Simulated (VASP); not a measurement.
# BaFe2S3 with r2SCAN + rVV10: from relaxation to properties, part 2 of 7

Aim: relax BaFe2S3 with r2SCAN + rVV10, compute its properties on that cell and hold them against experiment. The start is a cell from a database of measured crystal structures.

VASP 6.6.1; r2SCAN with rVV10, spin-polarised from a ferromagnetic start; plane waves and PAW (Ba_sv, Fe, S).

So far: Set-up; Relaxing cell and atoms (r2SCAN + rVV10).

## Step 2: Relaxing cell and atoms (r2SCAN + rVV10) (continued)

OUTCAR, selected parts (step 2):

```text
ion  position               nearest neighbor table
   1  0.314  0.686  0.250-   8 3.29   9 3.29   8 3.29   9 3.29   7 3.35  10 3.35  12 3.46  12 3.46
                             3 3.92   6 3.92   4 3.92   5 3.92
   2  0.686  0.314  0.750-   7 3.29  10 3.29   7 3.29  10 3.29   9 3.35   8 3.35  11 3.46  11 3.46
                             3 3.92   6 3.92   4 3.92   5 3.92
   3  0.846  0.846  0.000-   7 2.27   9 2.27  11 2.29  12 2.29   6 2.64   6 2.64   5 2.70   2 3.92
                             1 3.92
   4  0.154  0.154  0.500-   8 2.27  10 2.27  11 2.29  12 2.29   5 2.64   5 2.64   6 2.70   1 3.92
                             2 3.92
   5  0.154  0.154  0.000-   8 2.27  10 2.27  11 2.29  12 2.29   4 2.64   4 2.64   3 2.70   1 3.92
                             2 3.92
   6  0.846  0.846  0.500-   7 2.27   9 2.27  11 2.29  12 2.29   3 2.64   3 2.64   4 2.70   2 3.92
                             1 3.92
   7  0.831  0.584  0.250-   3 2.27   6 2.27   2 3.29   2 3.29   1 3.35
   8  0.169  0.416  0.750-   4 2.27   5 2.27   1 3.29   1 3.29   2 3.35
   9  0.584  0.831  0.750-   3 2.27   6 2.27   1 3.29   1 3.29   2 3.35
  10  0.416  0.169  0.250-   4 2.27   5 2.27   2 3.29   2 3.29   1 3.35
  11  0.885  0.115  0.250-   3 2.29   4 2.29   5 2.29   6 2.29   2 3.46   2 3.46
  12  0.115  0.885  0.750-   3 2.29   4 2.29   5 2.29   6 2.29   1 3.46   1 3.46

  LATTYP: Found a base centered orthorhombic cell.
 ALAT       =     8.7835000000
 B/A-ratio  =     1.2772812660
 C/A-ratio  =     0.6018102123

 Subroutine GETGRP returns: Found  8 space group operations
 (whereof  4 operations were pure point group operations)

The static configuration has the point symmetry C_2h.
 The point group associated with its full space group is D_2h.

 Found     12 irreducible k-points:

   k-points           NKPTS =     12   k-points in BZ     NKDIM =     12   number of bands    NBANDS=     69

   dimension x,y,z NGX =    48 NGY =   48 NGZ =   36
   dimension x,y,z NGXF=    96 NGYF=   96 NGZF=   72

   ENCUT  =  400.0 eV  29.40 Ry    5.42 a.u.  11.62 11.62  8.62*2*pi/ulx,y,z

   NELECT =      88.0000    total number of electrons

 k-points in reciprocal lattice and weights: Automatic mesh
   0.00000000  0.00000000  0.00000000       0.028
   0.33333333  0.00000000  0.00000000       0.111
   0.33333333  0.33333333  0.00000000       0.056
  -0.33333333  0.33333333  0.00000000       0.056
   0.00000000  0.00000000  0.25000000       0.056
   0.33333333  0.00000000  0.25000000       0.222
   0.33333333  0.33333333  0.25000000       0.111
  -0.33333333  0.33333333  0.25000000       0.111
   0.00000000  0.00000000  0.50000000       0.028
   0.33333333  0.00000000  0.50000000       0.111
   0.33333333  0.33333333  0.50000000       0.056
  -0.33333333  0.33333333  0.50000000       0.056

 average (electrostatic) potential at core
       1 -41.2341       2 -41.2341       3 -51.0599       4 -51.0599       5 -51.0599
       6 -51.0599       7 -90.0702       8 -90.0702       9 -90.0702      10 -90.0702
      11 -90.8708      12 -90.8708

 E-fermi :   3.7434

 spin component 1
 k-point     1 :       0.0000    0.0000    0.0000
  band No.  band energies     occupation
    ...
     47       2.5269      1.00000
     48       2.8022      1.00000
     49       3.0924      1.00000
     50       3.5840      1.00000
     51       3.7105      0.82353
     52       4.2495      0.00000
     53       6.4883      0.00000
     54       6.8766      0.00000
     55       6.9392      0.00000
     56       7.2744      0.00000
    ...

 k-point     2 :       0.3333    0.0000    0.0000
  band No.  band energies     occupation
    ...
     47       2.5670      1.00000
     48       2.6123      1.00000
     49       3.0484      1.00000
     50       3.2926      1.00000
     51       3.4035      1.00000
     52       4.0468      0.00000
     53       6.9292      0.00000
     54       7.4279      0.00000
     55       7.4686      0.00000
     56       7.4692      0.00000
    ...

 k-point     3 :       0.3333    0.3333    0.0000
  band No.  band energies     occupation
    ...
     48       2.7888      1.00000
     49       2.7919      1.00000
     50       3.1636      1.00000
     51       3.2933      1.00000
     52       3.6451      0.99729
     53       7.2469      0.00000
     54       7.4251      0.00000
     55       7.8506      0.00000
     56       7.9365      0.00000
     57       8.0422      0.00000
    ...

 k-point     4 :      -0.3333    0.3333    0.0000
  band No.  band energies     occupation
    ...
     47       2.3641      1.00000
     48       2.6315      1.00000
     49       2.6918      1.00000
     50       2.9336      1.00000
     51       3.4605      1.00000
     52       3.8500      0.00129
     53       7.0474      0.00000
     54       7.1597      0.00000
     55       7.8928      0.00000
     56       7.9109      0.00000
    ...

 k-point     5 :       0.0000    0.0000    0.2500
  band No.  band energies     occupation
    ...
     47       2.8132      1.00000
     48       2.8308      1.00000
     49       3.1161      1.00000
     50       3.2118      1.00000
     51       3.6391      0.99842
     52       4.0002      0.00000
     53       7.0164      0.00000
     54       7.0223      0.00000
     55       7.1049      0.00000
     56       7.3458      0.00000
    ...

 k-point     6 :       0.3333    0.0000    0.2500
  band No.  band energies     occupation
    ...
     47       2.6467      1.00000
     48       2.8014      1.00000
     49       3.1191      1.00000
     50       3.2946      1.00000
     51       3.5197      1.00000
     52       3.8936      0.00001
     53       6.9653      0.00000
     54       7.3374      0.00000
     55       7.5935      0.00000
     56       7.6531      0.00000
    ...

  Total       -0.0450943     -0.0119747      0.0163041      0.0000000     -0.0000000      0.0000000
  in kB       -0.2737856     -0.0727034      0.0989886      0.0000000     -0.0000000      0.0000000
  external PRESSURE =      -0.0825001 kB  Pullay stress =       0.0000000 kB

  energy-cutoff  :      400.00
  volume of cell :      263.89
      direct lattice vectors                 reciprocal lattice vectors
     4.391123907 -5.656760145 -0.000000000     0.113866065 -0.088389818 -0.000000000
     4.391123907  5.656760145  0.000000000     0.113866065  0.088389818  0.000000000
     0.000000000 -0.000000000  5.311883646     0.000000000 -0.000000000  0.188257136

 POSITION                                       TOTAL-FORCE (eV/Angst)
 -----------------------------------------------------------------------------------
      4.39112      2.09105      1.32797         0.000000     -0.007912     -0.000000
      4.39112     -2.09105      3.98391         0.000000      0.007912      0.000000
      7.53653     -0.00000      0.00000        -0.008231      0.000000      0.000000
      1.24572     -0.00000      2.65594         0.008231      0.000000      0.000000
      1.24572     -0.00000      0.00000         0.008231      0.000000      0.000000
      7.53653     -0.00000      2.65594        -0.008231      0.000000      0.000000
      6.23359     -1.32606      1.32797        -0.001494      0.005876      0.000000
      2.54866      1.32606      3.98391         0.001494     -0.005876     -0.000000
      6.23359      1.32606      3.98391        -0.001494     -0.005876     -0.000000
      2.54866     -1.32606      1.32797         0.001494      0.005876      0.000000
      4.39112     -4.17164      1.32797         0.000000      0.005240      0.000000
      4.39112      4.17164      3.98391         0.000000     -0.005240     -0.000000
 -----------------------------------------------------------------------------------
    total drift:                                0.000000      0.000000      0.000000

  FREE ENERGIE OF THE ION-ELECTRON SYSTEM (eV)
  ---------------------------------------------------
  free  energy   TOTEN  =      -170.1824504895 eV

  energy  without entropy=     -170.1791507140  energy(sigma->0) =     -170.18080060

 reached required accuracy - stopping structural energy minimisation

 total charge
# of ion       s       p       d       tot
------------------------------------------
    1        2.004   5.618   0.197   7.819
    2        2.004   5.618   0.197   7.819
    3        0.402   0.530   6.137   7.069
    4        0.402   0.530   6.137   7.069
    5        0.402   0.530   6.137   7.069
    6        0.402   0.530   6.137   7.069
    7        1.320   2.431   0.000   3.750
    8        1.320   2.431   0.000   3.750
    9        1.320   2.431   0.000   3.750
   10        1.320   2.431   0.000   3.750
   11        1.324   2.411   0.000   3.735
   12        1.324   2.411   0.000   3.735
--------------------------------------------------
tot         13.543  27.900  24.942  66.386

 magnetization (x)
# of ion       s       p       d       tot
------------------------------------------
    1        0.003   0.004   0.020   0.026
    2        0.003   0.004   0.020   0.026
    3        0.021   0.032   3.200   3.253
    4        0.021   0.032   3.200   3.253
    5        0.021   0.032   3.200   3.253
    6        0.021   0.032   3.200   3.253
    7        0.012   0.166   0.000   0.178
    8        0.012   0.166   0.000   0.178
    9        0.012   0.166   0.000   0.178
   10        0.012   0.166   0.000   0.178
   11        0.015   0.142   0.000   0.156
   12        0.015   0.142   0.000   0.156
--------------------------------------------------
tot          0.164   1.084  12.839  14.087

[... 6 further parts left out ...]
```

The magnetic state follows from one typed start and may not be the lowest. Experiment finds antiferromagnetic order in this phase (below 119 K, arxiv:1507.05864), so this ferromagnetic run describes another state. The k-mesh is coarse for a metal. Harder data sets than Ba_sv exist (the GW ones), and pressures, volumes and forces can shift noticeably with them. The PAW data sets were made with PBE, which is usual practice but a small mismatch for other functionals. The run keeps the 8 symmetry operations of its start, so it cannot find a distortion of lower symmetry.

Relaxation path (22 of 24):

```
step  energy less that of the first step (eV)  largest force (eV/Å)  pressure (GPa)  volume (Å³)
   1                                   0.0000                1.4708            2.87       260.45
   2                                  -0.1458                0.4312           -1.84       275.36
   3                                  -0.1738                0.3882           -0.58       271.06
   4                                  -0.2079                0.2120           -0.25       269.60
   5                                  -0.2237                0.3942            0.14       267.92
   6                                  -0.2580                0.3823            0.01       267.60
   8                                  -0.3418                0.1883           -0.16       264.09
   9                                  -0.3421                0.1718           -0.07       263.80
  10                                  -0.3466                0.1164            0.00       263.84
  11                                  -0.3506                0.0782            0.13       263.90
  12                                  -0.3508                0.0923            0.17       263.92
  13                                  -0.3526                0.0700           -0.01       264.55
  14                                  -0.3532                0.0666           -0.19       265.23
  15                                  -0.3547                0.0834           -0.08       264.94
  16                                  -0.3556                0.1298            0.05       264.55
  17                                  -0.3576                0.0847            0.01       264.54
  19                                  -0.3597                0.0387           -0.07       264.50
  20                                  -0.3605                0.0243            0.00       264.06
  21                                  -0.3606                0.0183            0.06       263.79
  22                                  -0.3608                0.0173           -0.05       264.03
  23                                  -0.3608                0.0169           -0.05       264.04
  24                                  -0.3610                0.0082           -0.01       263.89
```

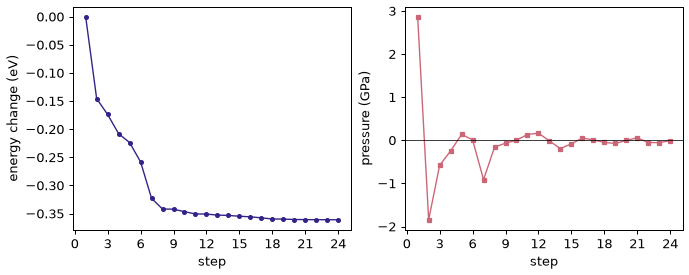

Energy and pressure along the relaxation.

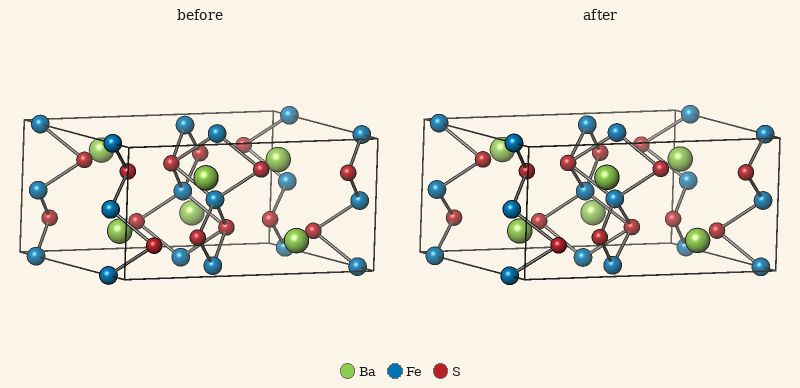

Before and after, at one scale.

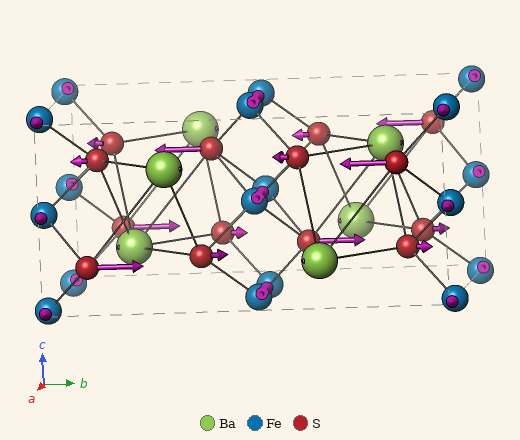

Displacements in the relaxation, exaggerated, measured against the changing cell; the longest in the cell stands for 0.19 Å. Some periodic images of atoms are drawn too.

```
conventional cell, symmetrised  before   after  change
                         a (Å)   8.784   8.782  -0.0 %
                         b (Å)  11.219  11.314  +0.8 %
                         c (Å)   5.286   5.312  +0.5 %
              volume (Å³/atom)   21.70   21.99  +1.3 %
```

The atoms that moved most (Å, as changes of fractional coordinates times the final cell):

```
atom      dx      dy     dz  length
 S11   0.000   0.187  0.000   0.187
 S12   0.000  -0.187  0.000   0.187
 Fe4  -0.103   0.000  0.000   0.103
 Fe5  -0.103   0.000  0.000   0.103
 Fe6   0.103   0.000  0.000   0.103
 Fe3   0.103   0.000  0.000   0.103
  S8  -0.021  -0.068  0.000   0.071
 S10  -0.021   0.068  0.000   0.071
```

The relaxed structure:

```xyz
12
Lattice="4.3911 -5.6568 0.0000 4.3911 5.6568 0.0000 0.0000 0.0000 5.3119" Properties=species:S:1:pos:R:3 pbc="T T T"
Ba    4.3911    2.0910    1.3280
Ba    4.3911   -2.0910    3.9839
Fe    7.5365    0.0000    0.0000
Fe    1.2457    0.0000    2.6559
Fe    1.2457    0.0000    0.0000
Fe    7.5365    0.0000    2.6559
S     6.2336   -1.3261    1.3280
S     2.5487    1.3261    3.9839
S     6.2336    1.3261    3.9839
S     2.5487   -1.3261    1.3280
S     4.3911   -4.1716    1.3280
S     4.3911    4.1716    3.9839
```

Numbers from this step:

```yaml
electrons: 88
bands: 69
irreducible_k_points: 12
symmetry_operations: 8
free_energy_toten: -170.1825 eV
energy_at_zero_smearing: -170.1808 eV
fermi_energy: 3.743 eV
pressure: -0.008250 GPa
moment_of_the_cell_from_the_last_line_of_the_log: 15.05 μB
metallic: yes
scf_cycles_over_all_ionic_steps: 225
```

Spin moment in the PAW sphere by atom:

```
atom  spin moment in the PAW sphere (μB)
 Ba1                                0.03
 Ba2                                0.03
 Fe3                                3.25
 Fe4                                3.25
 Fe5                                3.25
 Fe6                                3.25
  S7                                0.18
  S8                                0.18
  S9                                0.18
 S10                                0.18
 S11                                0.16
 S12                                0.16
```

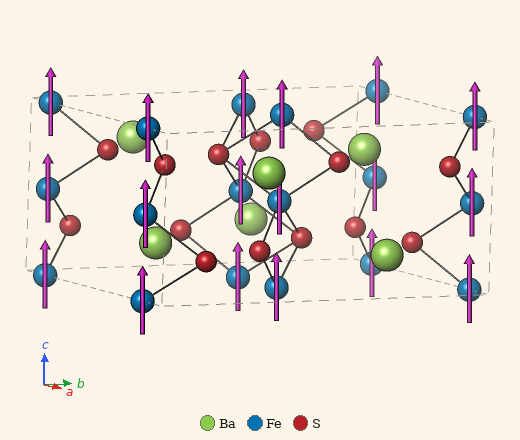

Spin moment in the PAW sphere as arrows, the longest 3.25 μB. Up and down stand for the sign. Arrows give size and sign along the axis of quantisation, drawn up and down the page. Some periodic images of atoms are drawn too.

It ends with a largest force of 0.008 eV/Å and a pressure of -0.01 GPa. The volume lies +1.3 % from that of the database's start.

Wall times in the study that this comes from, which may hold more runs than are used here (VASP, r2SCAN+rVV10, spin-polarised, BaFe2S3, 12 atoms, cutoff 400 eV), all on 8 MPI ranks of Intel Xeon 6975P-C (Granite Rapids), shared host:

| run | k-mesh | runs | wall time |
| --- | --- | --- | --- |
| cell relaxation | 3×3×4 | 2 | 1.9 to 27 min each |
| SCF | 3×3×4 | 1 | 92 s |
| SCF and bands | 3×3×4 | 1 | 8.7 min |
| SCF and DOS | 4×4×6 | 1 | 5.6 min |

[end of part 2 of 7]

[Lines on the potential files, build, host, timing and source positions are cut from VASP's logs without a mark.]

[Logs are printed without paths, hosts, clocks, repeated set-up lines and the standing remarks that a program may print on its own settings, such as how far it seeks lower states.]

[Hosts, paths, dates, database ids (printed as entryN), source tags and the programs' standing remarks are cut or masked in the printed files.]

[A measured line is paired with the nearest computed mode of its activity, which favours agreement.]

[In band tables of VASP the shares of atoms and orbitals are scaled to a sum of 1 inside the atoms' spheres.]
